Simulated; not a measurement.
# B_Si (0) in a 108-atom cell of SiC (P6_3mc), part 2 of 2

Wanted: the geometry of B_Si at charge 0 in SiC (P6_3mc), and the states that it brings. We take a cell of 108 host atoms with 1 Si taken out and 1 B put in.

Plane-wave PAW DFT, r2SCAN; relaxation and single points of a defect supercell.

So far: The starting structure; Relaxation, r2SCAN.

### 2. Relaxation, r2SCAN (continued)

Level of this step: plane-wave PAW DFT, r2SCAN; relaxation of all atoms of a defect supercell; PAW set soft_1.

Relaxation path:

```csv
step,energy less that of the first step (eV),largest force component (eV/Å)
1,0.0000,2.3496
2,-2.9004,1.2240
3,-3.8452,0.2801
4,-3.8579,0.0877
5,-3.8618,0.0450
6,-3.8626,0.0295
7,-3.8632,0.0257
8,-3.8635,0.0087
```

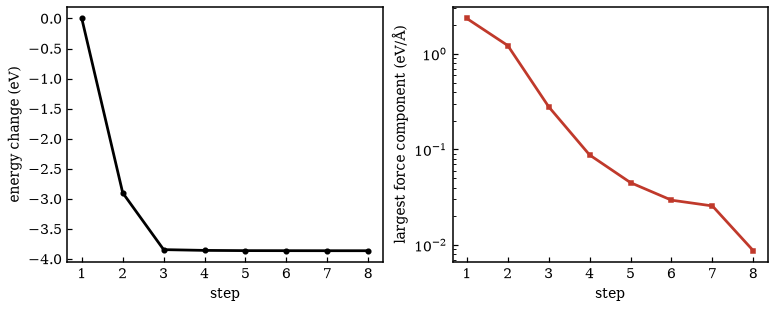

Energy and largest force along the relaxation.

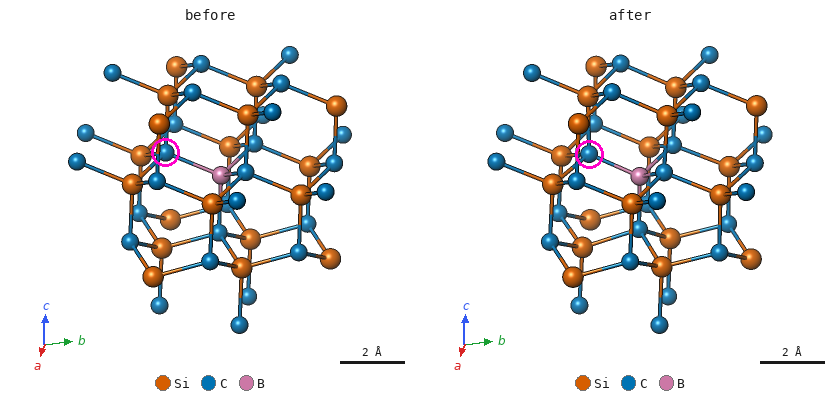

Before and after: the atoms that start within 5 Å of the centre. C59, which moves most, is ringed if it is among them.

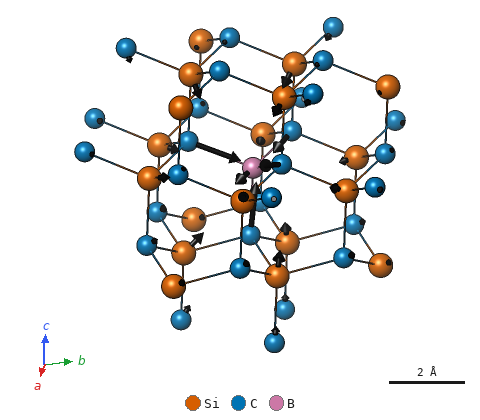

Displacements in the relaxation from the typed sites near the centre, exaggerated, the mean shift taken out; the longest in the cell stands for 0.13 Å.

The atoms that moved most (Å, from the sites as typed, ahead of the random displacement, the mean shift of all atoms taken out):

```csv
atom,dx,dy,dz,length
C59,-0.006,0.125,-0.041,0.132
C107,-0.110,-0.055,-0.041,0.130
C104,-0.011,0.008,0.126,0.127
C71,0.059,-0.033,-0.033,0.076
B101,0.049,-0.030,-0.021,0.061
Si50,-0.016,0.033,0.036,0.051
Si98,-0.034,0.001,0.038,0.051
Si63,0.029,-0.017,-0.038,0.051
```

The largest force component ends at 0.0087 eV/Å, within the tolerance of 0.02 eV/Å. The energy fell by 3.86 eV, counted from the randomly displaced start.

Neighbours of B101 at the end:

```csv
atom,distance (Å)
C59,1.735
C107,1.740
C104,1.748
C71,1.872
Si89,2.993
Si29,2.995
Si50,3.001
Si98,3.003
Si51,3.041
Si53,3.042
Si99,3.043
Si5,3.046
Si62,3.061
```

### 3. Single point on the relaxed structure

Defect states can disperse in a cell of this size, so the energy is taken again at a 2×2×2 shifted mesh, on the relaxed structure. This run also reports how far each state near the gap is spread, and the spin density at the nuclei.

The sampling is now a 2×2×2 shifted mesh.

Input file q0_M1.point/input.yaml:

```yaml
crystal:
  checkpoint: "../q0_M1.relax.run"
  host: checkpoint
basis:
  ecutwfc: 500
  xc_grid: 2
hamiltonian:
  xc: r2scan
  pseudopotentials: { kind: paw, paw: { folder: soft_1 } }
kpoints:
  mp_grid: { grid: [2, 2, 2], shift: [0.5, 0.5, 0.5] }
magnetization:
  spin_polarized: true
  initial_magnetization: 1
  spin_locking: { lock_magnetization: hard }
scf:
  occupations: { method: fermi_dirac, width: 0.01 }
  max_iter: 100
output:
  forces: true
  eigenvalues: true
  charged_corrections:
    epsilon: [7.09, 7.09, 7.35]
    static_epsilon: [10.43, 10.43, 10.95]
    defect_position: [0.666667, 0.666667, 0.499722]
  eigenstates: { localisation: true }
  populations: true
  efg: {}
checkpoint:
  read: "../q0_M1.relax.run"
  write: "../q0_M1.point.run"
  compress: false
  write_wavefunctions: false
  write_every: 100000
```

The run is started by

```
$ dft run input.yaml --threads 4 --pin off --max-ram 15073MiB --backend cpu --events-out ev --progress --plain --runs-dir out
```

Numbers of over 12 decimals in the logs are rounded to 6 here.

The log of the run:

```text
[...]
crystal.checkpoint: the structure is that of <dir>, a `relax` run, at its step 8: its result, under r2scan at a charge of 0 e; 108 atoms read, 0 with a starting moment; crystal.structure_sha256 for this input is
[...]
Crystal: 108 atoms, lattice volume = 1116.095 Å³
Basis set: ecut = 500 eV, 28399 PW (Γ), exchange–correlation on 144×144×240 points (8 copies of the dense FFT grid, shifted against one another)
Bands: 324, of which v1, the nominal top of the filled ones, is band 216 counted from 1 (215 counted from 0)
Symmetry: 1 space group operations
[...]
k-points: 4 of 8 (time reversal used)
[...]
Stability of the state it starts from, as read at its close in the collinear treatment: not read, because the mixer in use, unlike msr1, does not test its closes by its own steps (another_mixer); its run was given moments
Starting moments: Σ|m| = 1 μB on 108 of 108 sites; this step starts from the density that it was given
[...]
SCF iter  11: F=-47646.570142 eV  HF=-47646.570142 eV  |F-HF|=6.35e-9  |Δ(HF+E_count)|=   3.29e-8  Δρ=7.57e-7 (↑7.32e-7 ↓7.57e-7)  dr2=1.83e-8  dr2_τ=1.00e-10  dr2_m=2.75e-10  M=1.000 μB ∫|m|=1.150 μB  ethr=1.90e-11  ⟨swp⟩=3.5  Hψ=6070  notcnv=0
SCF 1 converged in 11 iterations: F = -47646.570142 eV  dr2 = 1.83e-8
[...]
this state was not tested for a lower state beside it, because the mixer in use, unlike msr1, does not test its closes by its own steps (another_mixer; see scf.mixing.algorithm and scf.lower_state_search)
SCF converged after 11 iterations
Magnetization: 1.0000 μB (216.0000 up, 215.0000 down)
Absolute magnetization: 1.1539 μB (∫|ρ↑−ρ↓|, with the PAW one-centre terms)
[...]
Per-site moments (μB) at R_I (Å): [(-1.569124671769573e-5, 0.776810), (0.000912309, 0.776446), (-5.995009014558371e-5, 0.776454), [... 105 left out ...]
Free energy (F): -47646.570142 eV
[...]
Internal energy: -47646.565714 eV  (E = F + TS)
E sigma→0 (E₀):  -47646.567928 eV
Entropy (-TS):   -0.004427 eV (-0.041 meV/atom)
Fermi energy:    9.276950 (↑ 10.621371, ↓ 9.252732) eV
[...]
--- Forces (eV/Å), atoms counted from 1 ---
  atom   1  Si     0.02585736    -0.02070993     0.00879561
  atom   2  Si     0.05794589    -0.03376239    -0.02138362
  [... 47 atoms left out ...]
  atom  50  Si     0.14204563     0.01961829     0.02642908
  atom  51  Si    -0.07655724     0.03922603    -0.03612975
  [... 7 atoms left out ...]
  atom  59  C      0.19035207    -0.29806714    -0.01628607
  [... 3 atoms left out ...]
  atom  63  Si    -0.10836111     0.07196444    -0.10444368
  [... 7 atoms left out ...]
  atom  71  C      0.27597790    -0.17969904    -0.06606803
  [... 17 atoms left out ...]
  atom  89  Si    -0.15188766     0.08409407     0.08114645
  [... 8 atoms left out ...]
  atom  98  Si     0.02140642    -0.14154182    -0.02262598
  [... 2 atoms left out ...]
  atom 101  B     -0.53539913     0.34465547     0.06220047
  [... 2 atoms left out ...]
  atom 104  C      0.04773192    -0.03027124    -0.05236741
  [... 2 atoms left out ...]
  atom 107  C      0.34064556    -0.05990669    -0.00546378
  [... 1 atom left out ...]
  max |Σ_I F_I| component: 6.57e-2 eV/Å
--- PAW observables at the nuclei: V_zz in 10²¹ V/m², potentials from the cell's mean, atoms counted from 1 ---
  [... 98 lines on atoms farther from the defect left out ...]
  atom  50  Si V_zz =    +0.949248   η = 0.9484   by run symmetry: allowed
            electrostatic potential = -1361.445380 V   contact ρ = 12851.059703 e/Å³   contact ρ_s (e/Å³): all electrons -0.056996, valence -0.054972
  atom  51  Si V_zz =    -0.855261   η = 0.8225   by run symmetry: allowed
[...]
atom  59  C  V_zz =    -0.355534   η = 0.4297   by run symmetry: allowed
[...]
atom  63  Si V_zz =    -1.038270   η = 0.9015   by run symmetry: allowed
[...]
atom  71  C  V_zz =    +0.775749   η = 0.4270   by run symmetry: allowed
[...]
atom  89  Si V_zz =    +0.600452   η = 0.2618   by run symmetry: allowed
[...]
atom  98  Si V_zz =    +0.981174   η = 0.8225   by run symmetry: allowed
[...]
atom 101  B  V_zz =    +0.675846   η = 0.1265   by run symmetry: allowed
[...]
atom 104  C  V_zz =    -0.203740   η = 0.9097   by run symmetry: allowed
[...]
atom 107  C  V_zz =    -0.357289   η = 0.5381   by run symmetry: allowed
[...]
--- Band table (eV; the first three rows and the last of 8) ---
[...]
[... further k-points left out ...]
--- Löwdin populations: 108 sites ---
  site symbol       q [e]    m [muB]
     0     Si      2.9334    -0.0016
     1     Si      2.9303    -0.0019
  [... 47 atoms left out ...]
    49     Si      2.9408    -0.0014
    50     Si      2.9575    -0.0047
  [... 7 atoms left out ...]
    58      C      4.7848     0.0632
  [... 3 atoms left out ...]
    62     Si      2.9556    -0.0067
  [... 7 atoms left out ...]
    70      C      4.8006     0.0995
  [... 17 atoms left out ...]
    88     Si      2.9587    -0.0019
  [... 8 atoms left out ...]
    97     Si      2.9408    -0.0013
  [... 2 atoms left out ...]
   100      B      2.9082     0.0052
  [... 2 atoms left out ...]
   103      C      4.8025     0.0583
  [... 2 atoms left out ...]
   106      C      4.7853     0.0644
  [... 1 atom left out ...]
  spilling = 0.010021 (of n_electrons = 431.000000)
```

Run time: 7.1 min. Hardware: 4 threads of Arm Neoverse V2, shared host; peak memory 9.1 GiB; 26 min of CPU time.

The column dr2 measures how far the density is from self-consistency, as an energy; F and HF (Harris–Foulkes) agree once it is small.

Under r2SCAN at a 2×2×2 shifted mesh the largest force component on this structure is 0.54 eV/Å, so it isn't at rest in these settings.

From eigenstates.tsv, first k-point; energies on the run's zero. The participation number counts the atoms that a state is spread over, of 108; bands count from 0.

```csv
spin,band,energy (eV),occupation,participation,largest share on,share
down,209,8.613,1.00,64.3,C104,0.04
down,210,8.666,1.00,58.3,C59,0.04
down,211,8.760,1.00,65.4,C55,0.03
down,212,8.856,1.00,75.3,C68,0.02
down,213,8.901,1.00,71.4,C107,0.03
down,214,9.041,1.00,63.3,C104,0.04
down,215,9.266,0.21,33.5,C71,0.11
down,216,12.171,0.00,85.9,Si28,0.02
down,217,12.187,0.00,93.1,Si76,0.02
down,218,12.467,0.00,91.4,Si3,0.02
down,219,12.494,0.00,82.4,Si75,0.02
up,210,8.621,1.00,62.3,C59,0.04
up,211,8.736,1.00,65.5,C55,0.03
up,212,8.829,1.00,75.3,C68,0.02
up,213,8.877,1.00,71.4,C107,0.03
up,214,9.012,1.00,62.1,C71,0.04
up,215,9.175,1.00,44.3,C71,0.08
up,216,12.164,0.00,86.8,Si28,0.02
up,217,12.179,0.00,93.6,Si76,0.02
up,218,12.458,0.00,92.0,Si3,0.02
up,219,12.484,0.00,83.1,Si75,0.02
up,220,12.750,0.00,102.0,Si4,0.01
```

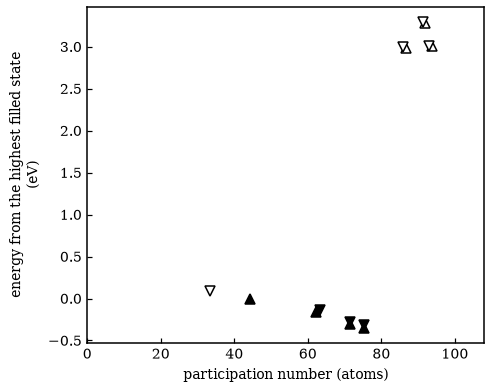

States next to the filling edge at the first k-point: energy against spread. Filled marks are occupied, open marks empty; triangles up and down are the spins.

Löwdin populations of the atoms near the centre, and their excess over far atoms of the same element, which can also hold differences between inequivalent host sites (the log counts sites from 0):

```csv
atom,distance from the centre (Å),electrons,excess
B101,0.06,2.908,-
C59,1.75,4.785,-0.188
C107,1.76,4.785,-0.188
C104,1.77,4.803,-0.171
C71,1.81,4.801,-0.172
Si50,3.03,2.941,-0.003
Si98,3.03,2.941,-0.003
Si63,3.04,2.956,0.012
```

The largest moments in the atoms' spheres: C71 0.06, C107 0.04, C59 0.04, C104 0.03, C35 0.02, C47 0.02 μB.

Contact couplings A = (2/3) μ0 ge μB gN μN ρs / (2S h), for each element's most abundant magnetic isotope:

```csv
atom,isotope,distance from the centre (Å),contact spin density (e/Å³),A (MHz)
C71,13C,1.81,0.102,17.0
B101,11B,0.06,-0.0575,-12.2
Si65,29Si,3.05,-0.0905,11.9
Si77,29Si,3.06,-0.0902,11.9
Si63,29Si,3.04,-0.0771,10.2
Si5,29Si,3.04,-0.0759,10.0
Si53,29Si,3.04,-0.0752,9.9
C107,13C,1.76,0.0543,9.0
C59,13C,1.75,0.0521,8.7
C104,13C,1.77,0.0506,8.4
```

From the caveats of place-levels on the r2SCAN run of this state at a 2×2×2 shifted mesh, each cut to its opening words:

- charge 0 (1 μB): its moments are held at its close (magnetization.spin_locking), by a field of 0.019 eV a Bohr magneton, and its energy and levels are of the state that this [...]
- charge 0 (1 μB): flagged: stability check not made

### 4. Summary of results

```json
{
  "charge": "0",
  "total moment": "1.00 μB, locked in the input",
  "energy gained in the first finished relaxation of this state as set up": "3.86 eV, from the randomly displaced start",
  "largest displacement from the ideal sites": "0.13 Å",
  "neighbours of B101": "C 1.73, C 1.74, C 1.75, C 1.87, Si 2.99, Si 2.99, Si 3.00, Si 3.00, Si 3.04, Si 3.04, Si 3.04, Si 3.05 Å",
  "move of B101 off its site": "0.06 Å",
  "states at the filling edge": "filled in part",
  "largest moment in an atom's sphere": "0.06 μB on C71"
}
```

At charge 0 the cell relaxes by 3.86 eV from its start (a figure that depends in part on that start) in its first finished relaxation; after the last one (r2SCAN) atoms stand up to 0.13 Å from the ideal sites. place-levels (r2SCAN) holds charge 0 at 1 μB, and puts (+1/0) at 0.00 eV (with band filling) and (0/−1) at 0.07 eV above the valence top, with a gap of 2.37 eV. The energy fell by 3.864 eV from the randomly displaced start; against the sites as typed, C59 ends farthest off, by 0.13 Å, once the mean shift is taken out. Under r2SCAN at a 2×2×2 shifted mesh, some levels at the filling edge are filled in part, under a smearing of 0.01 eV. Limits: r2SCAN makes the gap too small and tends to spread out bound carriers; force components of up to 0.54 eV/Å remain in a run at the final settings.

[Logs are printed without paths, hosts, clocks, repeated set-up lines and the standing remarks that a program may print on its own settings, such as how far it seeks lower states.]

[Hosts, paths, dates, database ids (printed as entryN), source tags and the programs' standing remarks are cut or masked in the printed files.]

[A defect's name tells the site on which it was built; relaxed atoms can leave that site.]

[For some hosts the program warned that the k-mesh of the response run may be too coarse for force constants and the static dielectric constant; such warnings are not shown here.]
